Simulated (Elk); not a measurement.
# W2C: convergence and level of theory in optics

Aim: to see which settings the spectrum of W2C depends on, and what each costs.

Program: Elk 11.2.3 (patched build). Level of theory: DFT, LDA, all-electron APW+lo, Dirac cores, scalar-relativistic bands, independent-particle optical response without local fields. Results are calculated unless marked as measured.

### 1. The starting structure

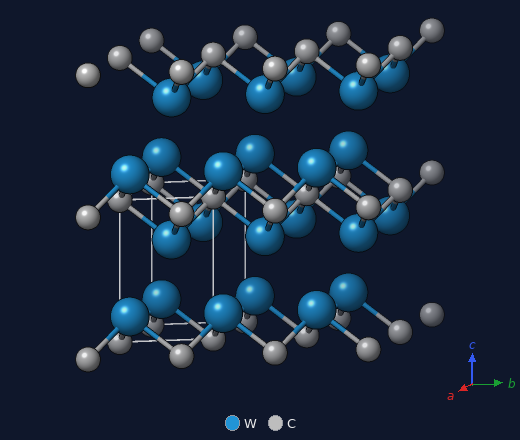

The cell as given, slightly off an axis (tungsten blue, carbon light grey). 2×3×2 cells are drawn. Bonds to atoms that aren't drawn are left out. Some periodic images of atoms are drawn too.

### 2. Ground state

The self-consistent density comes first; it also tells whether there is a gap, which decides the occupations and the need for a Drude term.

This step: DFT, LDA, all-electron APW+lo, Dirac cores, scalar-relativistic bands, ground state (Elk 11.2.3 (patched build)).

File elk.in:

```
tasks
  0
  120

xctype
  3

nempty
  9

lorbcnd
  .true.

rgkmax
  7.0

swidth
  0.0018375

maxscl
  100

epsengy
  1e-05

sppath
  './'

avec
  5.801545453427 0.000000000000 0.000000000000
  -2.900772726713 5.024285743878 0.000000000000
  0.000000000000 0.000000000000 8.840947613781

atoms
  2
  'W.in'
  2
  0.666666666667 0.333333333333 0.253669000000   0.000 0.000 0.000
  0.333333333333 0.666666666667 0.746331000000   0.000 0.000 0.000
  'C.in'
  1
  0.000000000000 0.000000000000 0.000000000000   0.000 0.000 0.000

ngridk
  12 12 6
```

Command:

```bash
OMP_NUM_THREADS=4 elk
```

Numbers of over 12 decimals in the logs are rounded to 6 here.

What it wrote:

```text
┌─────────────────────────┐
│ Elk code version 11.2.3 │
└─────────────────────────┘

All units are atomic (Hartree, Bohr, etc.)

┌─────────────────────────────────────────────────┐
│ Ground-state run starting from atomic densities │
└─────────────────────────────────────────────────┘

Lattice vectors :
   5.801545453       0.000000000       0.000000000
  -2.900772727       5.024285744       0.000000000
   0.000000000       0.000000000       8.840947614

Reciprocal lattice vectors :
   1.083019233      0.6252814457      -0.000000000
[...]
valence                     :    60.00000000
 interstitial                :    5.709245718
 muffin-tins (core leakage)
  species : 1 (W)
[...]
atom 2                    :    71.81217184     ( -0.3018430824E-05)
  species : 2 (C)
   atom 1                    :    4.666410610     (  0.2922904445E-04)
 total in muffin-tins        :    148.2907543
 total calculated charge     :    153.9973045
 total charge                :    154.0000000
 error                       :   0.2695506944E-02

┌──────────────────────────────┐
│ Self-consistent loop stopped │
└──────────────────────────────┘

Wrote STATE.OUT
[key lines of the parts left out:]
total energy                :     -32351.255305577
```

Wall time 29 s (4 threads of Arm Neoverse V1, shared host); peak memory 0.16 GiB.

Read-outs, printed or worked out from the files:

```
total energy           : -32351 Ha
Fermi energy           : 14.44 eV
DOS at the Fermi level : 1.461 states/eV/cell
```

There are states at the Fermi level within the smearing, so the occupations stay smeared and the carriers get a Drude term.

### 3. Independent particles

With the density converged, the vertical transitions are summed over the zone.

This step: DFT, LDA, all-electron APW+lo, Dirac cores, scalar-relativistic bands, independent-particle optical response without local fields (Elk 11.2.3 (patched build)).

Changes to elk.in since step 2:

```diff
@@ -1,4 +1,10 @@
 tasks
-  0
-  120
+  121
+
+optcomp
+  1 1
+  3 3
+
+intraband
+  .true.
 
@@ -17,9 +23,7 @@
 swidth
-  0.0018375
+  0.0055124
 
-maxscl
-  100
-
-epsengy
-  1e-05
+wplot
+  400 100 0
+  0.0 0.58799
```

Command:

```bash
OMP_NUM_THREADS=4 elk
```

What it wrote:

```text
┌─────────────────────────────────┐
│ Elk code version 11.2.3 started │
└─────────────────────────────────┘

┌────────────────────┐
│ Current task : 121 │
└────────────────────┘
Info(checkmt): changed muffin-tin radius of species 1 (W) from   2.8000 to   2.4232
Info(checkmt): changed muffin-tin radius of species 2 (C) from   1.8000 to   1.5578

Info(dielectric):
 dielectric tensor written to EPSILON_ij.OUT
 optical conductivity written to SIGMA_ij.OUT
 plasma frequency written to PLASMA_ij.OUT
 for components
  i = 1, j = 1
  i = 3, j = 3

┌──────────────────┐
│ Elk code stopped │
└──────────────────┘
```

Wall time 5 s (4 threads); peak memory 0.03 GiB.

Numbers from this step:

```
Drude plasma energy, first axis : 6.359 eV
```

The Im ε has structure finer than the step of the table below, so its rows give means over 1 eV, whole bins alone (the curve runs from 0.32 to 16.0 eV). Peaks (eV: height): E ∥ x 4.0: 19.9; E ∥ z 2.2: 19.7.

Sum at mesh points, not converged in k. The Im ε by photon energy; means over each step:

```
photon energy (eV)  E ∥ x  E ∥ z
                 1   60.5   46.1
                 2   22.4   18.8
                 3   15.3   15.8
                 4   18.1   12.7
                 5   14.0   10.4
                 6   9.23   11.1
                 7   6.61   10.7
                 8   6.65   8.60
                 9   6.38   6.08
                10   5.56   4.88
                11   3.71   3.54
                12   3.34   2.95
                13   3.62   3.41
                14   2.95   3.40
                15   2.60   3.17
```

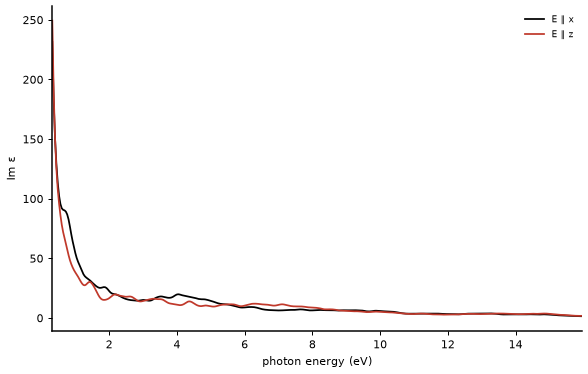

Im ε, plotted against photon energy.

### 4. Ground state with PBE

The potential changes, so the ground state is converged anew from the last density.

This step: DFT, PBE, all-electron APW+lo, Dirac cores, scalar-relativistic bands, ground state (Elk 11.2.3 (patched build)).

Changes to elk.in since step 3:

```diff
@@ -1,13 +1,7 @@
 tasks
-  121
-
-optcomp
-  1 1
-  3 3
-
-intraband
-  .true.
+  1
+  120
 
 xctype
-  3
+  20
 
@@ -23,7 +17,9 @@
 swidth
-  0.0055124
+  0.0018375
 
-wplot
-  400 100 0
-  0.0 0.58799
+maxscl
+  100
+
+epsengy
+  1e-05
```

Command:

```bash
OMP_NUM_THREADS=4 elk
```

What it wrote:

```text
          :     -851.39191755083
 exchange                    :     -646.74543882598
 correlation                 :     -9.247324
 electron entropic           :    -0.44756259931270E-03
 total energy                :     -32364.440040653

Density of states at Fermi energy :    39.73253390
 (states/Hartree/unit cell)

Estimated indirect band gap :   0.2319729533E-02
 from k-point 29 to k-point 54
Estimated direct band gap   :   0.2516470252E-02
 at k-point 29

Charges :
 core                        :    94.00000000
[...]
valence                     :    60.00000000
 interstitial                :    5.755579419
 muffin-tins (core leakage)
  species : 1 (W)
[...]
atom 2                    :    71.78368434     (  0.1538411546E-05)
  species : 2 (C)
   atom 1                    :    4.677051891     (  0.3057152121E-04)
 total in muffin-tins        :    148.2444206
 total calculated charge     :    153.9972905
 total charge                :    154.0000000
 error                       :   0.2709493405E-02

┌──────────────────────────────┐
│ Self-consistent loop stopped │
└──────────────────────────────┘

Wrote STATE.OUT
[key lines of the parts left out:]
total energy                :     -32370.363093773
```

Elapsed: 45 s, on 4 threads; peak memory 0.18 GiB; 2.7 min of CPU time.

Read-outs, printed or worked out from the files:

* total energy: -32370 Ha
* Fermi energy: 14.79 eV
* DOS at the Fermi level: 1.420 states/eV/cell

### 5. Functional PBE

The cell stays as it is, so only the potential changes with the functional.

This step: DFT, PBE, all-electron APW+lo, Dirac cores, scalar-relativistic bands, independent-particle optical response without local fields (Elk 11.2.3 (patched build)).

Changes to elk.in since step 4:

```diff
@@ -1,4 +1,10 @@
 tasks
-  1
-  120
+  121
+
+optcomp
+  1 1
+  3 3
+
+intraband
+  .true.
 
@@ -17,9 +23,7 @@
 swidth
-  0.0018375
+  0.0055124
 
-maxscl
-  100
-
-epsengy
-  1e-05
+wplot
+  400 100 0
+  0.0 0.58799
```

Command:

```bash
OMP_NUM_THREADS=4 elk
```

What it wrote:

```text
┌─────────────────────────────────┐
│ Elk code version 11.2.3 started │
└─────────────────────────────────┘

Info(readinput): the functional depends on the density's gradient
 muffin-tin radial points multiplied by    2.00000
 (not where nrmtscf is given)

┌────────────────────┐
│ Current task : 121 │
└────────────────────┘
Info(checkmt): changed muffin-tin radius of species 1 (W) from   2.8000 to   2.4232
Info(checkmt): changed muffin-tin radius of species 2 (C) from   1.8000 to   1.5578

Info(dielectric):
 dielectric tensor written to EPSILON_ij.OUT
 optical conductivity written to SIGMA_ij.OUT
 plasma frequency written to PLASMA_ij.OUT
 for components
  i = 1, j = 1
  i = 3, j = 3

┌──────────────────┐
│ Elk code stopped │
└──────────────────┘
```

The job ended after 5.2 s (4 threads; peak memory 0.04 GiB; 20 s of CPU time).

This step gave:

```
Drude plasma energy, first axis : 6.363 eV
```

The Im ε, E ∥ x has structure finer than the step of the table below, so its rows give means over 2 eV, whole bins alone (the curve runs from 0.32 to 16.0 eV). Peaks (eV: height): base run 4.0: 19.9.

The runs together, line E ∥ x. Im ε, E ∥ x against photon energy; means over each step:

```
photon energy (eV)  base run  functional PBE
                 2      24.6            24.0
                 4      16.9            16.4
                 6      9.37            9.54
                 8      6.56            6.50
                10      5.33            5.47
                12      3.46            3.56
                14      3.12            3.13
```

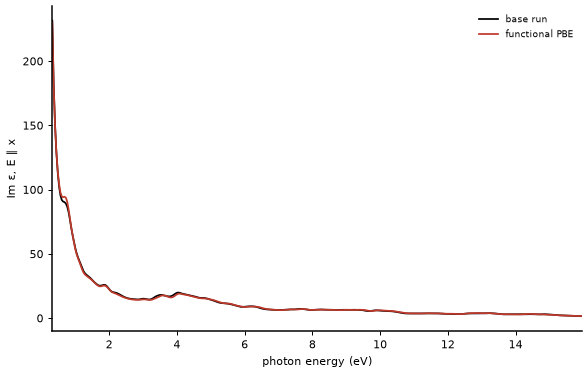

Im ε, E ∥ x against photon energy.

The Drude plasma energy along the first axis stays at 6.36 eV, at 1.5 times the base run's time with the bands' step included (this step alone took 5.2 s, against 5 s).

### 6. Ground state with TB-mBJ

This step: DFT, mBJ, all-electron APW+lo, Dirac cores, scalar-relativistic bands, ground state (Elk 11.2.3 (patched build)).

Changes to elk.in since step 5:

```diff
@@ -1,13 +1,10 @@
 tasks
-  121
-
-optcomp
-  1 1
-  3 3
-
-intraband
-  .true.
+  1
+  120
 
 xctype
-  20
+  100 208 12
+
+metagga
+  .true.
 
@@ -23,7 +20,9 @@
 swidth
-  0.0055124
+  0.0018375
 
-wplot
-  400 100 0
-  0.0 0.58799
+maxscl
+  100
+
+epsengy
+  1e-05
```

Command:

```bash
OMP_NUM_THREADS=4 elk
```

What it wrote:

```text
0000
 electron entropic           :    -0.43686427435786E-03
 total energy                :     -31700.966651213

Density of states at Fermi energy :    38.58545768
 (states/Hartree/unit cell)

Estimated indirect band gap :   0.1879414044E-02
 from k-point 29 to k-point 54
Estimated direct band gap   :   0.2881637363E-02
 at k-point 29

Charges :
 core                        :    94.00000000
 valence                     :    60.00000000
 interstitial                :    5.755643313
 muffin-tins (core leakage)
  species : 1 (W)
[...]
interstitial                :    5.767212691
 muffin-tins (core leakage)
  species : 1 (W)
[...]
atom 2                    :    71.77896389     (  0.1693794331E-05)
  species : 2 (C)
   atom 1                    :    4.674859538     (  0.2627245068E-04)
 total in muffin-tins        :    148.2327873
 total calculated charge     :    153.9972656
 total charge                :    154.0000000
 error                       :   0.2734422341E-02

Tran-Blaha '09 constant c :    1.178544041

┌──────────────────────────────┐
│ Self-consistent loop stopped │
└──────────────────────────────┘

Wrote STATE.OUT
[key lines of the parts left out:]
total energy                :     -31713.726098154
```

Wall time 4.3 min (4 threads); peak memory 0.45 GiB.

Numbers from this step:

* Fermi energy: 15.04 eV
* DOS at the Fermi level: 1.189 states/eV/cell

### 7. Functional TB-mBJ

The TB-mBJ potential is a meta-GGA potential fitted to gaps; it has no energy functional, so it serves for bands and spectra only.

This step: DFT, mBJ, all-electron APW+lo, Dirac cores, scalar-relativistic bands, independent-particle optical response without local fields (Elk 11.2.3 (patched build)).

Changes to elk.in since step 6:

```diff
@@ -1,4 +1,10 @@
 tasks
-  1
-  120
+  121
+
+optcomp
+  1 1
+  3 3
+
+intraband
+  .true.
 
@@ -20,9 +26,7 @@
 swidth
-  0.0018375
+  0.0055124
 
-maxscl
-  100
-
-epsengy
-  1e-05
+wplot
+  400 100 0
+  0.0 0.58799
```

Command:

```bash
OMP_NUM_THREADS=4 elk
```

What it wrote:

```text
┌─────────────────────────────────┐
│ Elk code version 11.2.3 started │
└─────────────────────────────────┘

Info(readinput): parameters set by metagga option
 lmaxi : 2
 gmaxvr :    16.00000000
 nrmtscf :    3.000000000
 msmgmt : 4
 epspot :    1000000.000
 epsengy :   0.1000000000E-05
 rminall :   0.1000000000E-04

┌────────────────────┐
│ Current task : 121 │
└────────────────────┘
Info(checkmt): changed muffin-tin radius of species 1 (W) from   2.8000 to   2.4232
Info(checkmt): changed muffin-tin radius of species 2 (C) from   1.8000 to   1.5578

Info(dielectric):
 dielectric tensor written to EPSILON_ij.OUT
 optical conductivity written to SIGMA_ij.OUT
 plasma frequency written to PLASMA_ij.OUT
 for components
  i = 1, j = 1
  i = 3, j = 3

┌──────────────────┐
│ Elk code stopped │
└──────────────────┘
```

It took 5.4 s on 4 threads; peak memory 0.05 GiB.

Read-outs, printed or worked out from the files:

* Drude plasma energy, first axis: 6.359 eV

TB-mBJ gaps from this build of Elk lie 0.1 to 0.25 eV off published all-electron values in test cases.

The Im ε, E ∥ x has structure finer than the step of the table below, so its rows give means over 2 eV, whole bins alone (the curve runs from 0.32 to 16.0 eV). Peaks (eV: height): base run 4.0: 19.9; functional TB-mBJ 4.0: 19.1.

The runs together, line E ∥ x. Im ε, E ∥ x against photon energy; means over each step:

```
photon energy (eV)  base run  functional TB-mBJ
                 2      24.6               24.4
                 4      16.9               16.3
                 6      9.37               9.49
                 8      6.56               6.47
                10      5.33               5.47
                12      3.46               3.44
                14      3.12               3.20
```

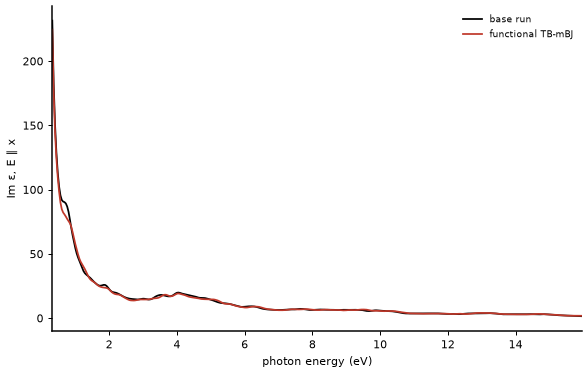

Im ε, E ∥ x against photon energy.

The Drude plasma energy along the first axis stays at 6.36 eV, at 7.8 times the base run's time with the bands' step included (this step alone took 5.4 s, against 5 s).

[end of part 1 of 2]

[Machine, clock and banner lines and Python warnings are left out of the logs.]

[Logs are printed without paths, hosts, clocks, repeated set-up lines and the standing remarks that a program may print on its own settings, such as how far it seeks lower states.]

[Hosts, paths, dates, database ids (printed as entryN), source tags and the programs' standing remarks are cut or masked in the printed files.]
